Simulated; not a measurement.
# CeCu2Ge2 (I4/mmm): electron–phonon coupling and resistivity, part 2 of 3

Wanted: the electron–phonon coupling λ, α²F(ω) and the phonon-limited resistivity of CeCu2Ge2 (I4/mmm), on meshes from cheap to dear.

DFT PBEsol, scalar-relativistic, plane waves, PAW, the trivalent lanthanide norm-conserving with 4f in the core; PAW set nc+soft_1.

So far. Step 2 (Relaxing cell and atoms): The largest force is now 2.3e-4 eV/Å and the largest stress component 0.011 GPa. Step 3 (Tight relaxation): The largest force is now 5.1e-4 eV/Å and the largest stress component 0.0068 GPa, small enough for phonons. The relaxed cell has a = 4.146, c = 10.120 Å (conventional setting).

## (4) Lattice stability: q 2×2×2, k 6×6×6

Before any scattering is computed, the phonons show whether the structure is a minimum.

input.yaml

```yaml
crystal:
  lattice:
    - [-2.0730779962, 2.0730779962, 5.0599438168]
    - [2.0730779962, -2.0730779962, 5.0599438168]
    - [2.0730779962, 2.0730779962, -5.0599438168]
  atoms:
    - { symbol: Ce, position: [0.0, 0.0, 0.0] }
    - { symbol: Cu, position: [0.25, 0.75, 0.5] }
    - { symbol: Cu, position: [0.75, 0.25, 0.5] }
    - { symbol: Ge, position: [0.624755975, 0.624755975, 0.0] }
    - { symbol: Ge, position: [0.375244025, 0.375244025, 0.0] }
kpoints:
  mp_grid: { grid: [6, 6, 6] }
hamiltonian:
  xc: pbesol
  pseudopotentials:
    kind: paw
    paw:
      Ce: "pseudopotentials/pbe/nc/lanthanide_3plus/Ce.nc.paw"
      folder: soft_1
    xc_functional: pbe
scf:
  occupations: { method: methfessel_paxton, width: 0.2 }
output:
  eigenvalues: true
phonons:
  method: dfpt
  qmesh: [2, 2, 2]
  temperatures: { t_max: 1000, t_step: 50 }
  qpath:
    path:
      - [[0.0, 0.0, 0.0], [0.0, 0.0, 0.5], [0.25, 0.25, 0.25], [0.0, 0.5, 0.0], [0.0, 0.0, 0.0], [0.5, 0.5, -0.5], [0.29196429, 0.70803571, -0.29196429]]
      - [[-0.29196429, 0.29196429, 0.29196429], [0.0, 0.0, 0.0]]
      - [[0.0, 0.0, 0.5], [-0.08392858, 0.08392858, 0.5]]
      - [[0.5, 0.5, -0.08392858], [0.5, 0.5, -0.5]]
    npoints: 10
```

The run is started by

```bash
$ dft run input.yaml --threads 8 --pin off --max-ram 20480MiB --backend cpu --events-out ev --progress --plain --runs-dir out
```

Numbers of over 12 decimals in the logs are rounded to 6 here.

The log of the run:

```text
[...]
Crystal: 5 atoms, lattice volume = 86.984 Å³
Basis set: ecut = 653.07327 eV, 3325 PW (Γ), exchange–correlation on 100×100×100 points (8 copies of the dense FFT grid, shifted against one another)
Bands: 47, of which v1, the nominal top of the filled ones, is band 39 counted from 1 (38 counted from 0)
Symmetry: 16 space group operations
k-points: 30 of 216
[...]
SCF iter   1: F=—  HF=-22668.567028 eV  |F-HF|=—  |Δ(HF+E_count)|=         —  Δρ=4.44e-1  dr2=1.50e2  ethr=3.10e-3  ⟨swp⟩=5.4  Hψ=4514  notcnv=0
[...]
SCF iter  15: F=-22658.094256 eV  HF=-22658.094256 eV  |F-HF|=7.28e-12  |Δ(HF+E_count)|=  7.28e-12  S|Δr|=    0.00e0  Δρ=4.56e-8  dr2=1.49e-12  ethr=1.00e-12  ⟨swp⟩=12.0  Hψ=7102  notcnv=0
SCF 1 converged in 15 iterations: F = -22658.094256 eV  dr2 = 1.49e-12
[...]
phonons: the bands overlap, so this run is a metal and interpolates without the dipole-dipole term. If the crystal is really an insulator or semiconductor, its LO-TO splitting is missing
NSCF: frozen V_eff on 30 k-points
[...]
DFPT response loops at q = (0, 0, 0) (fractional): preconditioner auto → Kerker (q_TF=auto, 2.673 Å⁻¹) (partly filled bands, converged f_vac=0.000); β = 1.00, the filter's whole step (`scf.mixing.beta` (0.50) is not read by the response loops under this deck's `scf.mixing.preconditioner`; to damp them name `kerker` or `kerker_dos`, under which they read `scf.mixing.beta`, and type it under 1.00, their step now; both keys bind the ground state too); Broyden in place of MSR1
[...]
SCF converged after 15 iterations
Stability not checked: this state was not tested for a lower state beside it, because cold or Methfessel-Paxton smearing, or corrected tetrahedra, fill the levels in a way that the test cannot read (fill_not_monotonic; see scf.lower_state_search)
Free energy (F): -22658.094256 eV
[...]
Internal energy: -22658.100347 eV  (E = F + TS)
E sigma→0 (E₀):  -22658.095779 eV
Entropy (-TS):   0.006091 eV (1.218 meV/atom)
Fermi energy:    13.968635 eV
[...]
--- Band table (eV; the first three rows and the last of 30) ---
  k-point 0: bands = [... 35 lower, 11.8919, 11.8919, 13.0474, 15.0105, 15.0105, 16.1246, 16.6694, 17.5993, ... 4 higher]
  k-point 1: bands = [... 35 lower, 11.8373, 12.3856, 12.7423, 13.1383, 16.1783, 16.6281, 17.3640, 17.9848, ... 4 higher]
  k-point 2: bands = [... 35 lower, 11.7757, 12.1074, 12.4649, 12.5863, 16.6000, 16.6280, 17.6722, 18.0070, ... 4 higher]
  k-point 29: bands = [... 35 lower, 12.3630, 13.2504, 13.7358, 15.6158, 15.6158, 15.7397, 15.8079, 16.6214, ... 4 higher]
--- Phonons (Γ-DFPT): 6 representative perturbations + reference (Σ response iterations 18) ---
  ASR residual: 3.898e-5 → 0.000e0 eV/Å²; symmetrization residual: 6.054e-6 eV/Å²
  ASR residual per site (eV/Å²): 3.90e-5 9.60e-6 9.60e-6 1.37e-5 1.37e-5
  Γ frequencies (cm⁻¹): 0.00 0.00 0.00 59.20 59.20 122.04 136.99 136.99 149.70 196.92 213.50 213.50 227.08 227.08 240.24
--- Phonons (arbitrary-q DFPT): 4 irreducible q on the 2×2×2 mesh ---
  q = [0.0000, 0.0000, 0.0000] (star 1, of the zone-centre solve; hermiticity 1.20e-6, symmetrization 1.12e-12): -0.00 0.00 0.00 59.20 59.20 122.04 136.99 136.99 149.70 196.92 213.50 213.50 227.08 227.08 240.24
  q = [0.0000, 0.0000, -0.5000] (star 2, 6 solved perturbations in 342 linear systems a pass and spin channel, the states on 68 of 216 k-point pairs; hermiticity 1.33e-6, symmetrization 5.57e-13): 61.22 99.78 113.66 114.37 122.91 123.42 128.96 153.23 156.98 204.45 206.04 207.45 212.92 220.19 248.16
  q = [0.0000, -0.5000, 0.0000] (star 4, 9 solved perturbations on 68 of 216 k-point pairs; hermiticity 2.33e-6, symmetrization 1.14e-12): 63.90 77.87 84.34 93.50 115.14 123.98 135.58 139.29 152.12 197.73 209.79 210.59 218.40 220.47 238.64
[...]
sum rule: each row above includes the acoustic sum rule's correction from the zone centre's row sums; it moved no ω² by more than (0.28 cm⁻¹)²
  mesh force constants: q→R imaginary residual 1.03e-17; ASR residual 3.898e-5 → 0.000e0 eV/Å²; symmetrization residual 7.105e-15 eV/Å²
  interpolated dispersion: 94 rows × 15 modes
  density of states and harmonic sums: on the 16×16×22 q-mesh, interpolated from the force constants of a 2×2×2 supercell (no non-analytic term)
  largest difference from the sums on the solved wave vectors: F 8.12e-2 eV, S 1.13e-4 and C_V 3.23e-5 eV/K
  zero-point energy: 0.141016 eV/cell   skipped modes (ω ≤ 0): 3   left out of the sums: 3.55e-5 of the cell's modes: C_V's classical limit lies that fraction below 3 k_B per atom; for a crystal, a wire or a layer, F and S can be off by more, and a phonons.interpolated_qmesh denser along its periods is the remedy for the sampling
```

It took 3.8 min on 8 threads of Arm Neoverse V2, shared host; peak memory 2 GiB; 29 min of CPU time.

This step gave:

```yaml
zero_point_energy: 0.1410 eV/cell
share_of_imaginary_modes_in_the_plain_interpolation_between_solved_wavevectors: 0
highest_frequency_solved_or_plainly_interpolated: 248.2 cm⁻¹
debye_temperature_second_moment: 302 K
```

Solved on the 2×2×2 mesh alone; all other wavevectors are interpolated. Phonon branches along the path, in cm⁻¹:

```
     point  branch 1  branch 2  branch 3  branch 4  branch 12  branch 13  branch 14  branch 15
         Γ         0         0         0        59        214        227        227        240
         X        61       100       114       114        207        213        220        248
         P        67        97       107       107        206        217        217        248
         N        64        78        84        94        211        218        220        239
         Γ         0         0         0        59        214        227        227        240
         M        49        49        86        86        213        229        229        233
         S        72        74        81       107        211        217        222        238
jump to S0        72        74        81       107        211        217        222        238
         Γ         0         0         0        59        214        227        227        240
 jump to X        61       100       114       114        207        213        220        248
         R        62        96       113       114        211        213        218        247
 jump to G        62        96       113       114        211        213        218        247
         M        49        49        86        86        213        229        229        233
```

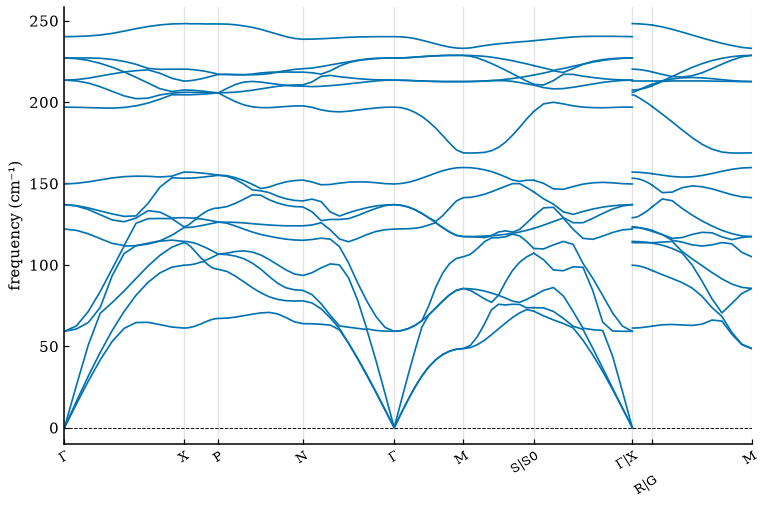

Phonon branches along the path.

Among the solved wavevectors the lowest mode, translations apart, is 48.6 cm⁻¹, so these are real on this k mesh.

## (5) Coupling and resistivity: q 2×2×2, k 6×6×6, scattering 8×8×8

The cheapest meshes give a first estimate and the cost of a run.

input.yaml: that of step 4 with these lines changed.

```diff
@@ -36 +36,6 @@
     npoints: 10
+  electrical_resistivity:
+    mesh: [8, 8, 8]
+    temperatures: [20.0, 50.0, 80.0, 100.0, 150.0, 200.0, 273.0, 300.0, 400.0, 500.0, 600.0, 800.0]
+  superconductivity: { mesh: [8, 8, 8], eliashberg_equations: false }
+  electron_occupations: "off"
```

The log of the run:

```text
[...]
Crystal: 5 atoms, lattice volume = 86.984 Å³
Basis set: ecut = 653.07327 eV, 3325 PW (Γ), exchange–correlation on 100×100×100 points (8 copies of the dense FFT grid, shifted against one another)
Bands: 47, of which v1, the nominal top of the filled ones, is band 39 counted from 1 (38 counted from 0)
Symmetry: 16 space group operations
k-points: 30 of 216
[...]
SCF iter   1: F=—  HF=-22668.567028 eV  |F-HF|=—  |Δ(HF+E_count)|=         —  Δρ=4.44e-1  dr2=1.50e2  ethr=3.10e-3  ⟨swp⟩=5.4  Hψ=4514  notcnv=0
[...]
SCF iter  15: F=-22658.094256 eV  HF=-22658.094256 eV  |F-HF|=7.28e-12  |Δ(HF+E_count)|=  7.28e-12  S|Δr|=    0.00e0  Δρ=4.56e-8  dr2=1.49e-12  ethr=1.00e-12  ⟨swp⟩=12.0  Hψ=7102  notcnv=0
SCF 1 converged in 15 iterations: F = -22658.094256 eV  dr2 = 1.49e-12
[...]
SCF iter   1: F=—  HF=-22668.567028 eV  |F-HF|=—  |Δ(HF+E_count)|=         —  Δρ=4.44e-1  dr2=1.50e2  ethr=3.10e-3  ⟨swp⟩=5.4  Hψ=4514  notcnv=0
[...]
SCF iter  15: F=-22658.094256 eV  HF=-22658.094256 eV  |F-HF|=1.09e-11  |Δ(HF+E_count)|=  7.28e-12  S|Δr|=    0.00e0  Δρ=4.52e-8  dr2=1.49e-12  ethr=1.00e-12  ⟨swp⟩=3.0  Hψ=2954  notcnv=0
SCF 2 converged in 15 iterations: F = -22658.094256 eV  dr2 = 1.49e-12
[...]
SCF converged after 15 iterations
[...]
Free energy (F): -22658.094256 eV
[...]
Internal energy: -22658.100347 eV  (E = F + TS)
E sigma→0 (E₀):  -22658.095779 eV
Entropy (-TS):   0.006091 eV (1.218 meV/atom)
Fermi energy:    13.968635 eV
[...]
--- Band table (eV; the first three rows and the last of 30) ---
  k-point 0: bands = [... 35 lower, 11.8919, 11.8919, 13.0474, 15.0105, 15.0105, 16.1246, 16.6694, 17.5993, ... 4 higher]
  k-point 1: bands = [... 35 lower, 11.8373, 12.3856, 12.7423, 13.1383, 16.1783, 16.6281, 17.3640, 17.9848, ... 4 higher]
  k-point 2: bands = [... 35 lower, 11.7757, 12.1074, 12.4649, 12.5863, 16.6000, 16.6280, 17.6722, 18.0070, ... 4 higher]
  k-point 29: bands = [... 35 lower, 12.3630, 13.2504, 13.7358, 15.6158, 15.6158, 15.7397, 15.8079, 16.6214, ... 4 higher]
[...]
ASR residual: 1.255e-5 → 0.000e0 eV/Å²; symmetrization residual: 2.247e-7 eV/Å²
  ASR residual per site (eV/Å²): 1.26e-5 9.03e-6 9.03e-6 3.58e-6 3.58e-6
[...]
--- Phonons (arbitrary-q DFPT): 4 irreducible q on the 2×2×2 mesh ---
[...]
interpolated dispersion: 94 rows × 15 modes
[...]
--- Electrical resistivity: potentials and phonons of a 2×2×2 supercell ---
  scattering by harmonic phonons alone, with no dipole-dipole term; scattering by other electrons, impurities, surfaces and spin disorder is left out, and so is spin–orbit coupling
  the resistivity is that of a variational response, whose dependence on the energy is improved iteratively
  at the Fermi level of each mesh (of a tensor a third of its trace):
           mesh   spin    states/(eV spin)  plasma energy (eV)         λ      λ_tr    ħω_log (meV)
          8×8×8                     0.6467              5.0195    0.2776    0.2860          13.574
          4×4×4                     0.5479              4.0290    0.2404    0.2399          13.217
  resistivity on the deck's mesh, µΩ·cm:
     T (K)       trace/3  mesh converged            xx            yy            zz    lowest order   relaxation time
     20.00     6.4995e-2              no     6.0499e-2     6.0499e-2     7.3988e-2       1.0045e-1         6.9181e-2
     50.00      1.0822e0              no      1.0564e0      1.0564e0      1.1336e0        1.2920e0          1.0750e0
     80.00      2.6571e0              no      2.6062e0      2.6062e0      2.7589e0        2.9617e0          2.6161e0
    100.00      3.7839e0              no      3.7173e0      3.7173e0      3.9172e0        4.1052e0          3.7186e0
    150.00      6.5099e0              no      6.4148e0      6.4148e0      6.7001e0        6.8483e0          6.3850e0
    200.00      9.0581e0              no      8.9431e0      8.9431e0      9.2881e0        9.4257e0          8.8768e0
    273.00      1.2564e1              no      1.2430e1      1.2430e1      1.2830e1        1.3015e1          1.2302e1
    300.00      1.3821e1              no      1.3683e1      1.3683e1      1.4096e1        1.4313e1          1.3530e1
    400.00      1.8406e1              no      1.8255e1      1.8255e1      1.8707e1        1.9044e1          1.8007e1
    500.00      2.2907e1              no      2.2749e1      2.2749e1      2.3224e1        2.3713e1          2.2402e1
    600.00      2.7381e1              no      2.7221e1      2.7221e1      2.7701e1        2.8353e1          2.6764e1
    800.00      3.6279e1              no      3.6148e1      3.6148e1      3.6542e1        3.7593e1          3.5444e1
  mean free path at 20 K (of a tensor a third of its trace): 3208 nm by what each carries, 2532 by the Fermi surface alone
  Hall coefficient in a weak field at 20 K (a third of the trace): 4.098e-10 m³/C (how far it moves between the two finest meshes is not known); by each state's relaxation time: 4.058e-10 m³/C; by a constant relaxation time: 2.968e-10 m³/C
[...]
the resistivity times a path that all electrons share, by the Fermi surface of the deck's mesh alone (a third of the trace): 1.628e-15 Ω·m²
  not converged in the mesh (λ; λ_tr; the resistivity at 20 K by 33.48 %; the resistivity at 50 K by 30.05 %; the resistivity at 80 K by 37.68 %; the resistivity at 100 K by 39.67 %; the resistivity at 150 K by 42.97 %; the resistivity at 200 K by 45.40 %; the resistivity at 273 K by 48.21 %; the resistivity at 300 K by 49.07 %; the resistivity at 400 K by 51.42 %; the resistivity at 500 K by 53.20 %; the resistivity [...]
  vibrations of 8 cells: unjudged by the run; compare a larger repeat
  the changes of the potential over all sites missed a rigid shift's by 0.00 % (the site terms' by 0.02 %)
  between the force constants' wavevectors the phonons are obtained by Fourier interpolation alone: phonons.electron_occupations is off
--- Superconductivity: potentials and phonons of a 2×2×2 supercell ---
  pairing by harmonic phonons, in the closed forms alone; spin fluctuations are left out, and so is spin–orbit coupling
           mesh         λ    ħω_log (meV)  μ* declared at (meV)
          8×8×8    0.2776          13.574               17.027
          4×4×4    0.2404          13.217               16.583
  λ by the species' shares of the modes' patterns: Ce 0.0594, Cu 0.1112, Ge 0.1069
  transition temperature on the deck's mesh (K), isotropic and anisotropic, restricted to the Fermi surface (FSR) and over the full bandwidth (FBW), and the last with the density of states resolved in a narrower window:
        μ*   McMillan   Allen–Dynes      iso. FSR      iso. FBW    aniso. FSR    aniso. FBW  narrow window
      0.08      0.095         0.096             -             -             -             -              -
      0.10      0.033         0.033             -             -             -             -              -
      0.12      0.008         0.008             -             -             -             -              -
      0.13      0.003         0.003             -             -             -             -              -
      0.14      0.001         0.001             -             -             -             -              -
      0.16      0.000         0.000             -             -             -             -              -
      0.20      0.000         0.000             -             -             -             -              -
  not judged without the Eliashberg equations: between neighbouring meshes, the two finest first, λ moves by 13.39 %
  vibrations of 8 cells: unjudged by the run; compare a larger repeat
[...]
```

It took 5.4 min on 8 threads; peak memory 2 GiB.

Numbers from this step:

- resistivity at 300 K: 13.82 μΩ cm, mean of the axes
- coupling constant λ: 0.2776
- density of states at the Fermi level: 0.6467 states/eV a spin and cell
- log mean phonon energy ħω_log: 13.57 meV
- transport coupling constant λ_tr: 0.2883, 0.2883, 0.2813 (xx, yy, zz)
- Drude plasma energy: 5.042, 5.042, 4.974 eV (xx, yy, zz)
- resistivity times mean free path: 16.53, 16.53, 15.77 × 10⁻¹⁶ Ω m² (xx, yy, zz)
- second-moment phonon energy ħω₂: 17.03 meV

Resistivity, by row:

```
T (K)  ρ_xx (μΩ cm)    ρ_yy     ρ_zz  ρ by Ziman's lowest order, mean  ρ by relaxation times, mean  within 2 % of the coarser mesh
   20        0.0605  0.0605  0.07399                           0.1004                      0.06918                              no
   50         1.056   1.056    1.134                            1.292                        1.075                              no
   80         2.606   2.606    2.759                            2.962                        2.616                              no
  100         3.717   3.717    3.917                            4.105                        3.719                              no
  150         6.415   6.415      6.7                            6.848                        6.385                              no
  200         8.943   8.943    9.288                            9.426                        8.877                              no
  273         12.43   12.43    12.83                            13.02                         12.3                              no
  300         13.68   13.68     14.1                            14.31                        13.53                              no
  400         18.26   18.26    18.71                            19.04                        18.01                              no
  500         22.75   22.75    23.22                            23.71                         22.4                              no
  600         27.22   27.22     27.7                            28.35                        26.76                              no
  800         36.15   36.15    36.54                            37.59                        35.44                              no
```

By its own test the run is not converged in the mesh. λ = 0.278 and 13.8 μΩ cm at 300 K. The run's own test puts 49 % between its two finest meshes on the component of the resistivity at 300 K that moves most, so it is not converged. By the run's own test λ moves by 13 % between its two finest scattering meshes.

## (6) Coupling and resistivity: q 2×2×2, k 8×8×8, scattering 12×12×12

The next rung changes the k mesh of the density and its response; the scattering mesh, which samples the Fermi surface; the phonon self-energy between the q points, now taken in.

input.yaml: that of step 5 with these lines changed.

```diff
@@ -12,3 +12,3 @@
 kpoints:
-  mp_grid: { grid: [6, 6, 6] }
+  mp_grid: { grid: [8, 8, 8] }
 hamiltonian:
@@ -37,5 +37,4 @@
   electrical_resistivity:
-    mesh: [8, 8, 8]
+    mesh: [12, 12, 12]
     temperatures: [20.0, 50.0, 80.0, 100.0, 150.0, 200.0, 273.0, 300.0, 400.0, 500.0, 600.0, 800.0]
-  superconductivity: { mesh: [8, 8, 8], eliashberg_equations: false }
-  electron_occupations: "off"
+  superconductivity: { mesh: [12, 12, 12] }
```

The log of the run:

```text
[...]
Crystal: 5 atoms, lattice volume = 86.984 Å³
Basis set: ecut = 653.07327 eV, 3325 PW (Γ), exchange–correlation on 100×100×100 points (8 copies of the dense FFT grid, shifted against one another)
Bands: 47, of which v1, the nominal top of the filled ones, is band 39 counted from 1 (38 counted from 0)
Symmetry: 16 space group operations
k-points: 59 of 512
[...]
not converged in the mesh (λ): between neighbouring meshes, the two finest first, λ moves by 3.98 % and 19.28 % and the anisotropic transition temperature over the full bandwidth at μ* = 0.13 by nothing (neither mesh has one) and nothing (neither mesh has one); converged means that the two finest part by at most 2.00 % and 5.00 %
  vibrations of 8 cells: unjudged by the run; compare a larger repeat
[...]
[key lines of the parts left out:]
SCF converged after 15 iterations
Free energy (F): -22658.072127 eV
Fermi energy:    13.884273 eV
```

Run time: 15 min. Hardware: 8 threads; peak memory 5.4 GiB.

This step gave:

| Property | Result |
| --- | --- |
| zero point energy | 0.1397 eV/cell |
| highest frequency, solved or plainly interpolated | 246.5 cm⁻¹ |
| Debye temperature (second moment) | 299 K |
| resistivity at 300 K | 12.87 μΩ cm, mean of the axes |
| coupling constant λ | 0.2907 |
| density of states at the Fermi level | 0.644 states/eV a spin and cell |
| log mean phonon energy ħω_log | 13.2 meV |
| transport coupling constant λ_tr | 0.303, 0.303, 0.2929 (xx, yy, zz) |
| Drude plasma energy | 5.076, 5.076, 5.351 eV (xx, yy, zz) |
| resistivity times mean free path | 16.61, 16.61, 14.21 × 10⁻¹⁶ Ω m² (xx, yy, zz) |
| second-moment phonon energy ħω₂ | 16.65 meV |

By its own test the run is not converged in the mesh. λ = 0.291 and 12.9 μΩ cm at 300 K, against 0.278 and 13.8 in the run with q 2×2×2, k 6×6×6, scattering 8×8×8 (+4.7 % and -6.9 %). The run's own test puts 16 % between its two finest meshes on the component of the resistivity at 300 K that moves most, more than that change.

(Continued in part 3 of 3.)

[Logs are printed without paths, hosts, clocks, repeated set-up lines and the standing remarks that a program may print on its own settings, such as how far it seeks lower states.]

[Hosts, paths, dates, database ids (printed as entryN), source tags and the programs' standing remarks are cut or masked in the printed files.]
